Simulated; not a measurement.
# Cost against accuracy in the optics of BN, part 2 of 2

How far do the settings move the optical read-outs of BN? The cell comes from an older database entry, whose edges can differ from later determinations, mostly by under a per cent.

DFT, PBE, plane-wave PAW, default files, scalar-relativistic, independent-particle optical response without local fields.

So far. Step 5 (Scissors of 1.2 eV): ε∞ goes from 4.23 to 3.83, the least direct gap goes from 4.66 to 5.86 eV, the onset goes from 4.66 to 5.86 eV and the main peak goes from 5.71 to 6.91 eV, at about the same cost.

The database entry behind the starting cell differs from later determinations by our own check (about 0.3 % short, minor phase), so it need not match the best structure at ambient conditions.

### Step 6. Scissors of 1.6 eV (continued)

The Im ε, E ∥ x or y has structure finer than the step of the table below, so its rows give means over 1 eV, whole bins alone (the curve runs from 0 to 14 eV). Peaks (eV: height): base run 5.7: 15.4; scissors of 1.6 eV 7.3: 15.4.

The runs together, line E ∥ x or y. Im ε, E ∥ x or y against photon energy; means over each step:

| photon energy (eV) | base run | scissors of 1.6 eV |
| --- | --- | --- |
| 4 | 0.00117 | 0 |
| 5 | 6.19 | 0 |
| 6 | 10.0 | 1.44 |
| 7 | 3.06 | 10.1 |
| 8 | 1.46 | 6.17 |
| 9 | 0.851 | 2.21 |
| 10 | 0.594 | 1.15 |
| 11 | 0.665 | 0.721 |
| 12 | 0.686 | 0.566 |
| 13 | 3.95 | 0.708 |

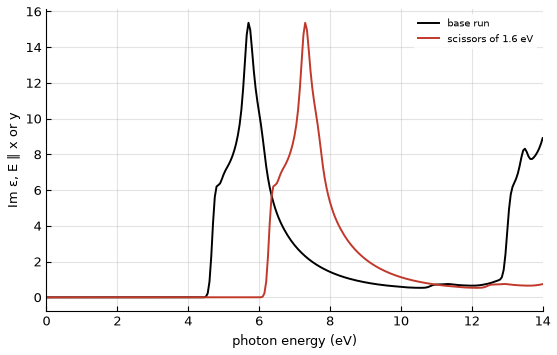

Im ε, E ∥ x or y, plotted against photon energy.

ε∞ goes from 4.23 to 3.72, the least direct gap goes from 4.66 to 6.26 eV, the onset goes from 4.66 to 6.26 eV and the main peak goes from 5.71 to 7.31 eV, at about the same cost.

### Step 7. Scissors of 2 eV

The input, input.yaml:

```yaml
crystal:
  lattice:
    - [2.49824, 0.0, 0.0]
    - [-1.24912, 2.1635393048, 0.0]
    - [0.0, 0.0, 6.6357]
  atoms:
    - { symbol: "N", position: [0.6666666667, 0.3333333333, 0.25] }
    - { symbol: "N", position: [0.3333333333, 0.6666666667, 0.75] }
    - { symbol: B, position: [0.6666666667, 0.3333333333, 0.75] }
    - { symbol: B, position: [0.3333333333, 0.6666666667, 0.25] }
kpoints:
  mp_grid: { grid: [11, 11, 4] }
scf:
  occupations: { method: fixed }
hamiltonian:
  xc: pbe
  pseudopotentials: { kind: paw }
output:
  optics:
    e_range: [0, 14]
    de: 0.05
    sigma: 0.1
    scissors: 2.0
    nscf_kmesh: { grid: [12, 12, 4] }
    bands: { spectra_wanted_up_to: 14 }
```

On the command line:

```sh
> dft run input.yaml --threads 4 --pin off --max-ram 8192MiB --backend cpu --events-out ev --progress --plain --runs-dir out
```

Numbers of over 12 decimals in the logs are rounded to 6 here.

Log:

```text
[...]
Crystal: 4 atoms, lattice volume = 35.866 Å³
Basis set: ecut = 420 eV, 689 PW (Γ)
Bands: 12, of which v1, the nominal top of the filled ones, is band 8 counted from 1 (7 counted from 0)
[...]
k-points: 48 of 484
[...]
SCF 1 converged in 7 iterations: F = -1084.801884 eV  dr2 = 4.92e-12
[...]
SCF converged after 7 iterations
Free energy (F): -1084.801884 eV
[...]
Fermi energy:    4.823592 eV
[...]
(head of the table of spectra)
# eps_inf(xx yy zz) = 4.074193 4.074193 2.720526
# eps_inf_bands = all
# eps_inf_summed_bands(xx yy zz) = 3.999024 3.999024 2.519968
# eps_inf_completed(xx yy zz) = 4.074193 4.074193 2.720526
# k_sum = mesh_cells
# eps2_relative_error = 0.0009
# eps_inf_relative_error = 0.0047
# f_sum_n_eff(xx yy zz) = 11.698995 11.698995 7.679067 of n_electrons = 16.000000
# f_sum_n_eff_momentum_only(xx yy zz) = 12.754592 12.754592 9.392205
# n_bands = 19
# n_bands_set_by = photon_energy
# valid_up_to_ev = 20.794220
# evaluated_top_ev = 45.200000
# all_electron_strengths = true
# band_completion = completed
# lanczos_steps = 8
# wanted_up_to_ev = 14.000000
# change_inside_cells = 0.0018 (estimated)
```

Run time: 22 s. Hardware: 4 threads of Intel Xeon at 2.50GHz (Skylake/Cascade Lake), shared host; peak memory 0.57 GiB; 81 s of CPU time.

Read-outs, printed or worked out from the files:

| Item | Value |
| --- | --- |
| electronic dielectric constant ε∞, mean over x, y and z (by symmetry where fewer were run) | 3.623 |
| absorption onset, first axis (α over 10⁴ cm⁻¹, or the direct gap if that lies higher) | 6.664 eV |
| main peak of Im epsilon, first axis | 7.706 eV |
| centre of weight of the strongest loss peak in the window | 10.11 eV |
| least direct gap on the mesh | 6.664 eV |
| spectra valid up to | 20.79 eV |

The Im ε, E ∥ x or y has structure finer than the step of the table below, so its rows give means over 1 eV, whole bins alone (the curve runs from 0 to 14 eV). Peaks (eV: height): base run 5.7: 15.4; scissors of 2 eV 7.7: 15.4.

The runs together, line E ∥ x or y. Table of Im ε, E ∥ x or y by photon energy; means over each step:

| photon energy (eV) | base run | scissors of 2 eV |
| --- | --- | --- |
| 4 | 0.00117 | 0 |
| 5 | 6.19 | 0 |
| 6 | 10.0 | 0.00117 |
| 7 | 3.06 | 6.19 |
| 8 | 1.46 | 10.0 |
| 9 | 0.851 | 3.06 |
| 10 | 0.594 | 1.46 |
| 11 | 0.665 | 0.851 |
| 12 | 0.686 | 0.594 |
| 13 | 3.95 | 0.665 |

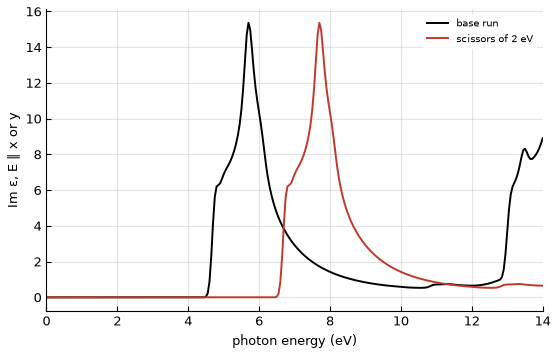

Im ε, E ∥ x or y against photon energy.

ε∞ goes from 4.23 to 3.62, the least direct gap goes from 4.66 to 6.66 eV, the onset goes from 4.66 to 6.66 eV and the main peak goes from 5.71 to 7.71 eV, at about the same cost.

### Step 8. Cost and result

Times are for 4 threads of Intel Xeon at 2.50GHz (Skylake/Cascade Lake), shared host. Results by setting:

| no. | run | electronic dielectric constant ε∞, mean over x, y and z (by symmetry where fewer were run) | absorption onset, first axis (α over 10⁴ cm⁻¹, or the direct gap if that lies higher) (eV) | main peak of Im epsilon, first axis (eV) | time | memory (GiB) |
| --- | --- | --- | --- | --- | --- | --- |
| 1 | spectrum | 4.231 | 4.664 | 5.706 | 24 s | 0.58 |
| 2 | scissors of 0.4 eV | 4.083 | 5.064 | 6.106 | 23 s | 0.59 |
| 3 | scissors of 0.8 eV | 3.951 | 5.464 | 6.506 | 22 s | 0.58 |
| 4 | scissors of 1.2 eV | 3.831 | 5.864 | 6.906 | 22 s | 0.58 |
| 5 | scissors of 1.6 eV | 3.722 | 6.264 | 7.306 | 23 s | 0.58 |
| 6 | scissors of 2 eV | 3.623 | 6.664 | 7.706 | 22 s | 0.57 |

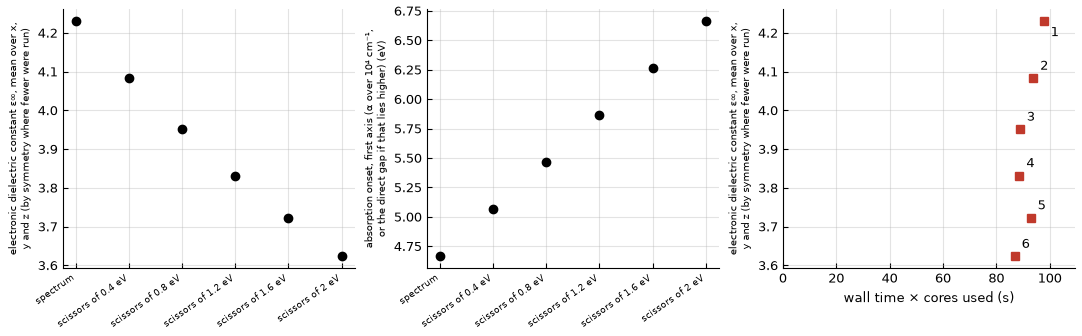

The series as plots; the last panel sets the first result against cost, with the runs numbered as in the table.

### Step 9. Results

```
electronic dielectric constant ε∞, mean over x, y and z (by symmetry where fewer were run) (independent particles) : 4.23
absorption onset, first axis (α over 10⁴ cm⁻¹, or the direct gap if that lies higher)                              : 4.66 eV
main peak of Im epsilon, first axis                                                                                : 5.71 eV
centre of weight of the strongest loss peak in the window, first axis                                              : 8.00 eV
```

In words: ε∞ moves most in “scissors of 2 eV” (-14 %), “scissors of 1.6 eV” (-12 %) and “scissors of 1.2 eV” (-9 %). Lines 0.1 eV wide carry a tail of absorption under the direct gap, past the threshold already at 4.53 eV. Across the runs of step 8 the electronic dielectric constant ε∞, mean over x, y and z (by symmetry where fewer were run) runs from 3.62 (scissors of 2 eV) to 4.23 (spectrum). Excitons and phonon-assisted transitions are missing, and so are local fields; PBE gaps are as a rule too small, which pulls the onset down and ε∞ up. In the base run ε includes the program's bounded estimate of what the bands above those summed add.

[Logs are printed without paths, hosts, clocks, repeated set-up lines and the standing remarks that a program may print on its own settings, such as how far it seeks lower states.]

[Hosts, paths, dates, database ids (printed as entryN), source tags and the programs' standing remarks are cut or masked in the printed files.]
